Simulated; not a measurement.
# BiPd (P6_3/mmc): electron–phonon coupling and resistivity, part 2 of 3

Question: is the lattice of BiPd (P6_3/mmc) stable, and if so, what are its coupling constant and resistivity?

DFT PBEsol, scalar-relativistic, plane waves, PAW.

So far. Step 2 (Relaxing cell and atoms): The largest force is now zero by symmetry and the largest stress component 0.011 GPa. Step 3 (Tight relaxation): The largest force is now zero by symmetry and the largest stress component 0.0020 GPa, small enough for phonons. The relaxed cell has a = 4.258, c = 5.625 Å (conventional setting).

## Step 4: Lattice stability: q 2×2×2, k 4×4×4

Couplings are defined for a stable lattice alone, so phonons come first.

Contents of input.yaml:

```yaml
crystal:
  lattice:
    - [4.2576542658, 0.0, 0.0]
    - [-2.1288271329, 3.6872367547, 0.0]
    - [0.0, 0.0, 5.6248278959]
  atoms:
    - { symbol: Bi, position: [0.3333333333, 0.6666666667, 0.25] }
    - { symbol: Bi, position: [0.6666666667, 0.3333333333, 0.75] }
    - { symbol: Pd, position: [0.0, 0.0, 0.0] }
    - { symbol: Pd, position: [0.0, 0.0, 0.5] }
kpoints:
  mp_grid: { grid: [4, 4, 4] }
hamiltonian:
  xc: pbesol
scf:
  occupations: { method: methfessel_paxton, width: 0.2 }
output:
  eigenvalues: true
phonons:
  method: dfpt
  qmesh: [2, 2, 2]
  temperatures: { t_max: 1000, t_step: 50 }
  qpath:
    path:
      - [[0.0, 0.0, 0.0], [0.5, 0.0, 0.0], [0.33333333, 0.33333333, 0.0], [0.0, 0.0, 0.0], [0.0, 0.0, 0.5], [0.5, 0.0, 0.5], [0.33333333, 0.33333333, 0.5], [0.0, 0.0, 0.5]]
      - [[0.5, 0.0, 0.5], [0.5, 0.0, 0.0]]
      - [[0.33333333, 0.33333333, 0.5], [0.33333333, 0.33333333, 0.0]]
    npoints: 10
```

Started as:

```
$ dft run input.yaml --threads 8 --pin off --max-ram 16384MiB --backend cpu --events-out ev --progress --plain --runs-dir out
```

Numbers of over 12 decimals in the logs are rounded to 6 here.

Log:

```text
Warning: phonons: the dynamical matrix that this run interpolates holds no multipole term above the dipole-dipole one, and a site of this crystal is no centre of inversion, so its interpolated transverse optical and acoustic branches and sound speeds can stay off near Gamma, and the density of states and the thermodynamics with them. What a run solves at a wave vector of phonons.qpoints, Gamma apart, where the deck admits one, is free of this, and under fd what a larger phonons.supercell samples
[...]
Crystal: 4 atoms, lattice volume = 88.304 Å³
Basis set: ecut = 420 eV, 1741 PW (Γ), exchange–correlation on 60×60×80 points (8 copies of the dense FFT grid, shifted against one another)
Bands: 40, of which v1, the nominal top of the filled ones, is band 33 counted from 1 (32 counted from 0)
Symmetry: 24 space group operations
k-points: 12 of 64
[...]
SCF iter   1: F=—  HF=-38298.588273 eV  |F-HF|=—  |Δ(HF+E_count)|=         —  Δρ=7.01e-3  dr2=4.28e-2  ethr=1.77e-3  ⟨swp⟩=6.3  Hψ=1883  notcnv=0
[...]
SCF iter   9: F=-38298.580355 eV  HF=-38298.580355 eV  |F-HF|=7.28e-12  |Δ(HF+E_count)|=  7.28e-12  S|Δr|=    0.00e0  Δρ=2.20e-8  dr2=3.11e-13  ethr=1.00e-12  ⟨swp⟩=11.0  Hψ=2621  notcnv=0
SCF 1 converged in 9 iterations: F = -38298.580355 eV  dr2 = 3.11e-13
[...]
SCF iter   1: F=—  HF=-38298.580346 eV  |F-HF|=—  |Δ(HF+E_count)|=         —  Δρ=2.74e-7  dr2=1.86e-11  ethr=3.24e-8  ⟨swp⟩=3.9  Hψ=3366  notcnv=0
eigensolver tolerance schedule: the retry pair's looser diagonalisation over-reported the residual by 1145336.75 of it (diagonalisation noise at an unbounded share of the residual, at the tolerance the schedule requests for it); recorded, not acted on — ethr = c·dr2/N_el stays at c = 1.0e-1
[...]
SCF iter   2: F=—  HF=-38298.580355 eV  |F-HF|=—  |Δ(HF+E_count)|=   9.09e-6  S|Δr|=    0.00e0  Δρ=2.99e-7  dr2=2.61e-11  ethr=1.00e-12  ⟨swp⟩=3.8  Hψ=1340  notcnv=0
SCF iter   3: F=-38298.580355 eV  HF=-38298.580355 eV  |F-HF|=7.28e-12  |Δ(HF+E_count)|=    0.00e0  S|Δr|=    0.00e0  Δρ=1.38e-7  dr2=4.73e-12  ethr=1.00e-12  ⟨swp⟩=3.9  Hψ=1601  notcnv=0
SCF 2 converged in 3 iterations: F = -38298.580355 eV  dr2 = 4.73e-12
phonons: the bands overlap, so this run is a metal and interpolates without the dipole-dipole term. If the crystal is really an insulator or semiconductor, its LO-TO splitting is missing
NSCF: frozen V_eff on 12 k-points
[...]
DFPT response loops at q = (0, 0, 0) (fractional): preconditioner auto → Kerker (q_TF=auto, 2.599 Å⁻¹) (partly filled bands, converged f_vac=0.012); β = 1.00, the filter's whole step (`scf.mixing.beta` (0.50) is not read by the response loops under this deck's `scf.mixing.preconditioner`; to damp them name `kerker` or `kerker_dos`, under which they read `scf.mixing.beta`, and type it under 1.00, their step now; both keys bind the ground state too); Broyden in place of MSR1
[...]
SCF converged after 9 iterations
Stability not checked: this state was not tested for a lower state beside it, because cold or Methfessel-Paxton smearing, or corrected tetrahedra, fill the levels in a way that the test cannot read (fill_not_monotonic; see scf.lower_state_search)
Free energy (F): -38298.580355 eV
[...]
Internal energy: -38298.583840 eV  (E = F + TS)
E sigma→0 (E₀):  -38298.581226 eV
Entropy (-TS):   0.003485 eV (0.871 meV/atom)
Fermi energy:    14.821278 eV
[...]
--- Band table (eV; the first three rows and the last of 12) ---
  k-point 0: bands = [... 29 lower, 12.9304, 15.0692, 15.7240, 15.7240, 17.7361, 17.9960, 17.9960, 18.0323, ... 3 higher]
  k-point 1: bands = [... 29 lower, 12.5641, 14.3708, 15.9147, 16.3119, 16.3119, 17.8394, 17.8394, 18.5489, ... 3 higher]
  k-point 2: bands = [... 29 lower, 12.0215, 14.0804, 14.0804, 17.2639, 17.2639, 17.2639, 17.2639, 20.1240, ... 3 higher]
  k-point 11: bands = [... 29 lower, 12.2625, 12.9464, 12.9464, 13.7347, 13.7347, 18.2950, 18.2950, 20.9202, ... 3 higher]
--- Phonons (Γ-DFPT): 4 representative perturbations + reference (Σ response iterations 12) ---
  ASR residual: 3.667e-5 → 0.000e0 eV/Å²; symmetrization residual: 1.398e-5 eV/Å²
  ASR residual per site (eV/Å²): 2.18e-5 2.18e-5 3.67e-5 3.67e-5
  Γ frequencies (cm⁻¹): 0.00 0.00 0.00 89.80 89.80 91.93 92.61 101.24 101.24 139.86 139.86 189.97
--- Phonons (arbitrary-q DFPT): 4 irreducible q on the 2×2×2 mesh ---
  q = [0.0000, 0.0000, 0.0000] (star 1, of the zone-centre solve; hermiticity 3.43e-6, symmetrization 2.63e-12): -0.00 0.00 0.00 89.80 89.80 91.93 92.61 101.24 101.24 139.86 139.86 189.97
  q = [0.0000, 0.0000, -0.5000] (star 1, 4 solved perturbations in 70 linear systems a pass and spin channel, the states on 24 of 64 k-point pairs; hermiticity 1.81e-6, symmetrization 1.29e-10): 48.71 48.71 48.71 48.71 81.94 81.94 116.60 116.60 116.60 116.60 125.86 125.86
[...]
sum rule: each row above includes the acoustic sum rule's correction from the zone centre's row sums; it moved no ω² by more than (0.31 cm⁻¹)²
  mesh force constants: q→R imaginary residual 2.48e-17; ASR residual 3.667e-5 → 0.000e0 eV/Å²; symmetrization residual 6.217e-15 eV/Å²
  interpolated dispersion: 93 rows × 12 modes
  density of states and harmonic sums: on the 18×18×12 q-mesh, interpolated from the force constants of a 2×2×2 supercell (no non-analytic term)
  largest difference from the sums on the solved wave vectors: F 1.01e-1 eV, S 1.33e-4 and C_V 3.22e-5 eV/K
  zero-point energy: 0.071207 eV/cell   skipped modes (ω ≤ 0): 3   left out of the sums: 6.43e-5 of the cell's modes: C_V's classical limit lies that fraction below 3 k_B per atom; for a crystal, a wire or a layer, F and S can be off by more, and a phonons.interpolated_qmesh denser along its periods is the remedy for the sampling
```

It took 23 s on 8 threads of Arm Neoverse V2, shared host; peak memory 0.76 GiB; 2.7 min of CPU time.

The column dr2 measures how far the density is from self-consistency, as an energy; F and HF (Harris–Foulkes) agree once it is small.

This step gave:

```
zero point energy                                                              : 0.07121 eV/cell
share of imaginary modes in the plain interpolation between solved wavevectors : 0
highest frequency, solved or plainly interpolated                              : 190 cm⁻¹
Debye temperature (second moment)                                              : 191 K
```

Solved on the 2×2×2 mesh alone; all other wavevectors are interpolated. The phonon branches at the labelled points (cm⁻¹):

```tsv
point	branch 1	branch 2	branch 3	branch 4	branch 9	branch 10	branch 11	branch 12
Γ	0	0	0	90	101	140	140	190
M	36	40	73	76	122	124	136	187
K	56	56	70	70	117	130	130	186
Γ	0	0	0	90	101	140	140	190
A	49	49	49	49	117	117	126	126
L	55	55	56	56	124	124	144	144
H	44	44	73	73	134	134	145	145
A	49	49	49	49	117	117	126	126
jump to L	55	55	56	56	124	124	144	144
M	36	40	73	76	122	124	136	187
jump to H	44	44	73	73	134	134	145	145
K	56	56	70	70	117	130	130	186
```

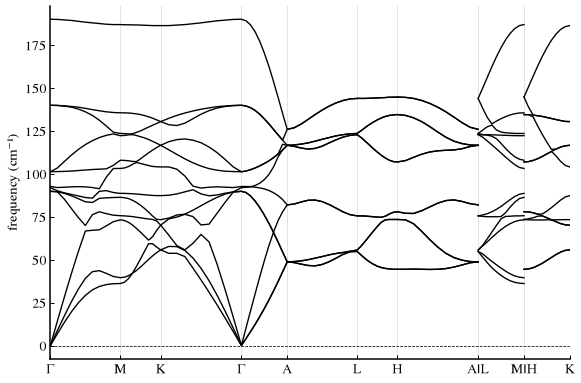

Phonon branches along the path.

Lowest modes at the softest wavevector of the mesh. Modes at q = (0.500, 0.000, 0.000), with each element's share of the kinetic energy:

```tsv
mode	frequency (cm⁻¹)	Bi %	Pd %
1	36.1	58	42
2	39.5	63	37
3	73.2	100	0
4	75.6	86	14
5	86.3	100	0
6	88.6	4	96
```

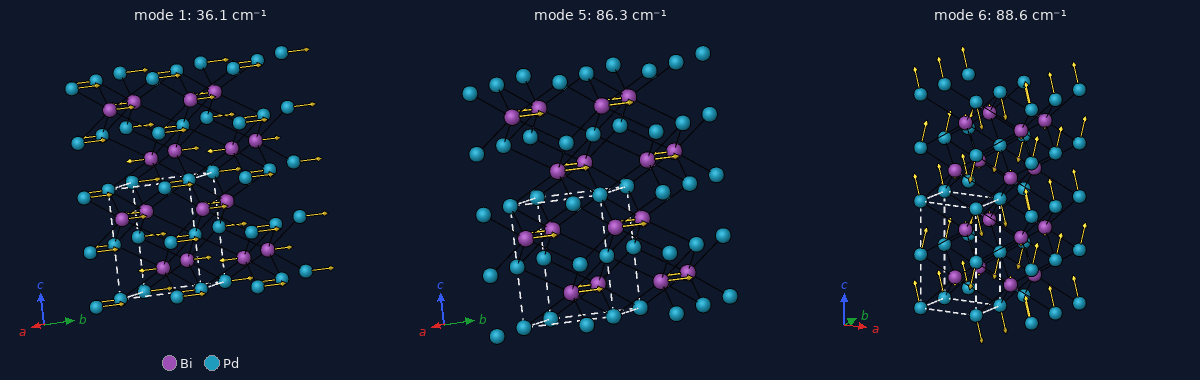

Displacement patterns of modes 1, 5 and 6 at q = (0.500, 0.000, 0.000); arrows are exaggerated. Bonds to atoms that aren't drawn are left out. 2×2×2 cells are drawn. Some periodic images of atoms are drawn too.

Among the solved wavevectors the lowest mode, translations apart, is 36.1 cm⁻¹, so these are real on this k mesh.

## Step 5: Resistivity: q 2×2×2, k 4×4×4, scattering 8×8×8

The cheapest meshes give a first estimate and the cost of a run.

Edit input.yaml of step 4 so:

```diff
@@ -28 +28,6 @@
     npoints: 10
+  electrical_resistivity:
+    mesh: [8, 8, 8]
+    temperatures: [20.0, 50.0, 80.0, 100.0, 150.0, 200.0, 273.0, 300.0, 400.0, 500.0, 600.0, 800.0]
+  superconductivity: { mesh: [8, 8, 8], eliashberg_equations: false }
+  electron_occupations: "off"
```

Log:

```text
[...]
Crystal: 4 atoms, lattice volume = 88.304 Å³
Basis set: ecut = 420 eV, 1741 PW (Γ), exchange–correlation on 60×60×80 points (8 copies of the dense FFT grid, shifted against one another)
Bands: 40, of which v1, the nominal top of the filled ones, is band 33 counted from 1 (32 counted from 0)
Symmetry: 24 space group operations
k-points: 12 of 64
[...]
SCF iter   1: F=—  HF=-38298.588273 eV  |F-HF|=—  |Δ(HF+E_count)|=         —  Δρ=7.01e-3  dr2=4.28e-2  ethr=1.77e-3  ⟨swp⟩=6.3  Hψ=1883  notcnv=0
[...]
SCF iter   9: F=-38298.580355 eV  HF=-38298.580355 eV  |F-HF|=7.28e-12  |Δ(HF+E_count)|=  7.28e-12  S|Δr|=    0.00e0  Δρ=2.20e-8  dr2=3.11e-13  ethr=1.00e-12  ⟨swp⟩=11.0  Hψ=2621  notcnv=0
SCF 1 converged in 9 iterations: F = -38298.580355 eV  dr2 = 3.11e-13
[...]
SCF iter   3: F=-38298.580355 eV  HF=-38298.580355 eV  |F-HF|=7.28e-12  |Δ(HF+E_count)|=    0.00e0  S|Δr|=    0.00e0  Δρ=1.38e-7  dr2=4.73e-12  ethr=1.00e-12  ⟨swp⟩=3.9  Hψ=1601  notcnv=0
SCF 2 converged in 3 iterations: F = -38298.580355 eV  dr2 = 4.73e-12
[...]
SCF iter   1: F=—  HF=-38298.588273 eV  |F-HF|=—  |Δ(HF+E_count)|=         —  Δρ=7.01e-3  dr2=4.28e-2  ethr=1.77e-3  ⟨swp⟩=6.3  Hψ=1883  notcnv=0
[...]
SCF iter   9: F=-38298.580355 eV  HF=-38298.580355 eV  |F-HF|=0.00e0  |Δ(HF+E_count)|=  7.28e-12  S|Δr|=    0.00e0  Δρ=2.23e-8  dr2=3.31e-13  ethr=1.00e-12  ⟨swp⟩=3.0  Hψ=1039  notcnv=0
SCF 3 converged in 9 iterations: F = -38298.580355 eV  dr2 = 3.31e-13
[...]
SCF converged after 9 iterations
[...]
Free energy (F): -38298.580355 eV
[...]
Internal energy: -38298.583840 eV  (E = F + TS)
E sigma→0 (E₀):  -38298.581226 eV
Entropy (-TS):   0.003485 eV (0.871 meV/atom)
Fermi energy:    14.821278 eV
[...]
--- Band table (eV; the first three rows and the last of 12) ---
  k-point 0: bands = [... 29 lower, 12.9304, 15.0692, 15.7240, 15.7240, 17.7361, 17.9960, 17.9960, 18.0323, ... 3 higher]
  k-point 1: bands = [... 29 lower, 12.5641, 14.3708, 15.9147, 16.3119, 16.3119, 17.8394, 17.8394, 18.5489, ... 3 higher]
  k-point 2: bands = [... 29 lower, 12.0215, 14.0804, 14.0804, 17.2639, 17.2639, 17.2639, 17.2639, 20.1240, ... 3 higher]
  k-point 11: bands = [... 29 lower, 12.2625, 12.9464, 12.9464, 13.7347, 13.7347, 18.2950, 18.2950, 20.9202, ... 3 higher]
[...]
ASR residual: 1.908e-5 → 0.000e0 eV/Å²; symmetrization residual: 1.687e-7 eV/Å²
  ASR residual per site (eV/Å²): 4.80e-6 4.80e-6 1.91e-5 1.91e-5
[...]
--- Phonons (arbitrary-q DFPT): 4 irreducible q on the 2×2×2 mesh ---
[...]
interpolated dispersion: 93 rows × 12 modes
[...]
--- Electrical resistivity: potentials and phonons of a 2×2×2 supercell ---
  scattering by harmonic phonons alone, with no dipole-dipole term; scattering by other electrons, impurities, surfaces and spin disorder is left out, and so is spin–orbit coupling
  the resistivity is that of a variational response, whose dependence on the energy is improved iteratively
  at the Fermi level of each mesh (of a tensor a third of its trace):
           mesh   spin    states/(eV spin)  plasma energy (eV)         λ      λ_tr    ħω_log (meV)
          8×8×8                     1.0068              6.6902    0.4867    0.5032           8.317
          4×4×4                     0.9257              5.9358    0.4691    0.5004           8.443
  resistivity on the deck's mesh, µΩ·cm:
     T (K)       trace/3  mesh converged            xx            yy            zz    lowest order   relaxation time
     20.00     1.5385e-1              no     1.5677e-1     1.5677e-1     1.4800e-1       2.1058e-1         1.6238e-1
     50.00      1.4323e0              no      1.4347e0      1.4347e0      1.4275e0        1.5510e0          1.4526e0
     80.00      2.9568e0              no      2.9482e0      2.9482e0      2.9739e0        3.0702e0          2.9688e0
    100.00      3.9436e0              no      3.9279e0      3.9279e0      3.9750e0        4.0601e0          3.9491e0
    150.00      6.3160e0              no      6.2839e0      6.2839e0      6.3802e0        6.4601e0          6.3082e0
    200.00      8.6172e0              no      8.5697e0      8.5697e0      8.7120e0        8.8002e0          8.5991e0
    273.00      1.1924e1              no      1.1855e1      1.1855e1      1.2062e1        1.2170e1          1.1893e1
    300.00      1.3139e1              no      1.3061e1      1.3061e1      1.3293e1        1.3409e1          1.3103e1
    400.00      1.7617e1              no      1.7508e1      1.7508e1      1.7834e1        1.7980e1          1.7566e1
    500.00      2.2081e1              no      2.1938e1      2.1938e1      2.2365e1        2.2539e1          2.2016e1
    600.00      2.6541e1              no      2.6363e1      2.6363e1      2.6898e1        2.7097e1          2.6463e1
    800.00      3.5504e1              no      3.5250e1      3.5250e1      3.6012e1        3.6260e1          3.5402e1
  mean free path at 20 K (of a tensor a third of its trace): 858 nm by what each carries, 671 by the Fermi surface alone
  Hall coefficient in a weak field at 20 K (a third of the trace): -1.101e-10 m³/C (how far it moves between the two finest meshes is not known); by each state's relaxation time: -1.106e-10 m³/C; by a constant relaxation time: -1.091e-10 m³/C
[...]
the resistivity times a path that all electrons share, by the Fermi surface of the deck's mesh alone (a third of the trace): 1.034e-15 Ω·m²
  not converged in the mesh (λ; λ_tr; the resistivity at 20 K by 51.49 %; the resistivity at 50 K by 59.16 %; the resistivity at 80 K by 59.08 %; the resistivity at 100 K by 59.02 %; the resistivity at 150 K by 58.95 %; the resistivity at 200 K by 58.91 %; the resistivity at 273 K by 58.94 %; the resistivity at 300 K by 58.99 %; the resistivity at 400 K by 59.45 %; the resistivity at 500 K by 60.22 %; the resistivity [...]
  vibrations of 8 cells: unjudged by the run; compare a larger repeat
  the changes of the potential over all sites missed a rigid shift's by 0.00 % (the site terms' by 0.05 %)
  between the force constants' wavevectors the phonons are obtained by Fourier interpolation alone: phonons.electron_occupations is off
--- Superconductivity: potentials and phonons of a 2×2×2 supercell ---
  pairing by harmonic phonons, in the closed forms alone; spin fluctuations are left out, and so is spin–orbit coupling
           mesh         λ    ħω_log (meV)  μ* declared at (meV)
          8×8×8    0.4867           8.317               10.074
          4×4×4    0.4691           8.443               10.090
  λ by the species' shares of the modes' patterns: Bi 0.2823, Pd 0.2044
  transition temperature on the deck's mesh (K), isotropic and anisotropic, restricted to the Fermi surface (FSR) and over the full bandwidth (FBW), and the last with the density of states resolved in a narrower window:
        μ*   McMillan   Allen–Dynes      iso. FSR      iso. FBW    aniso. FSR    aniso. FBW  narrow window
      0.08      1.413         1.447             -             -             -             -              -
      0.10      1.052         1.075             -             -             -             -              -
      0.12      0.748         0.762             -             -             -             -              -
      0.13      0.617         0.629             -             -             -             -              -
      0.14      0.501         0.510             -             -             -             -              -
      0.16      0.312         0.317             -             -             -             -              -
      0.20      0.087         0.088             -             -             -             -              -
  not judged without the Eliashberg equations: between neighbouring meshes, the two finest first, λ moves by 3.62 %
  vibrations of 8 cells: unjudged by the run; compare a larger repeat
[...]
```

Run time: 45 s. Hardware: 8 threads; peak memory 1 GiB.

This step gave:

```yaml
resistivity_at_300_k: 13.14 μΩ cm, mean of the axes
coupling_constant_lambda: 0.4867
density_of_states_at_the_fermi_level: 1.007 states/eV a spin and cell
log_mean_phonon_energy_omega_log: 8.317 meV
transport_coupling_constant_lambda_tr: 0.4942, 0.4942, 0.5214 (xx, yy, zz)
drude_plasma_energy: 6.663, 6.663, 6.744 eV (xx, yy, zz)
resistivity_times_mean_free_path: 10.86, 10.86, 9.302 × 10⁻¹⁶ Ω m² (xx, yy, zz)
second_moment_phonon_energy_omega: 10.07 meV
```

Some points of the scattering mesh along the symmetry lines, up to three branches each (those of largest λ), at most 39 rows; the frequencies are those of the scattering step, which can differ from the solved and plainly interpolated ones; single rows converge slowly. Mode couplings:

```tsv
q1	q2	q3	branch	ħω (meV)	λ_q	half width (meV)
0.375	0.25	0	1	6.35	0.103	0.0132
0.375	0.25	0	2	7.48	0.0627	0.0111
0.375	0.25	0	3	7.61	0.09	0.0165
0	0	0.25	3	6.11	0.0755	0.00891
0	0	0.25	6	11.3	0.0613	0.0248
0	0	0.25	7	11.97	0.0867	0.0393
0.375	0	0.5	3	6.69	0.0687	0.00972
0.375	0	0.5	4	6.69	0.0687	0.00972
0.375	0	0.5	5	9.78	0.058	0.0176
0	0	0.5	1	6.04	0.0543	0.00626
0	0	0.5	2	6.04	0.0543	0.00626
0	0	0.5	3	6.04	0.0543	0.00626
0.5	0	0	1	4.48	0.0921	0.00584
0.5	0	0	2	4.9	0.067	0.00507
0.5	0	0	4	9.37	0.067	0.0186
```

By its own test the run is not converged in the mesh. λ = 0.487 and 13.1 μΩ cm at 300 K. The run's own test puts 59 % between its two finest meshes on the component of the resistivity at 300 K that moves most, so it is not converged.

[end of part 2 of 3]

[Logs are printed without paths, hosts, clocks, repeated set-up lines and the standing remarks that a program may print on its own settings, such as how far it seeks lower states.]

[Hosts, paths, dates, database ids (printed as entryN), source tags and the programs' standing remarks are cut or masked in the printed files.]
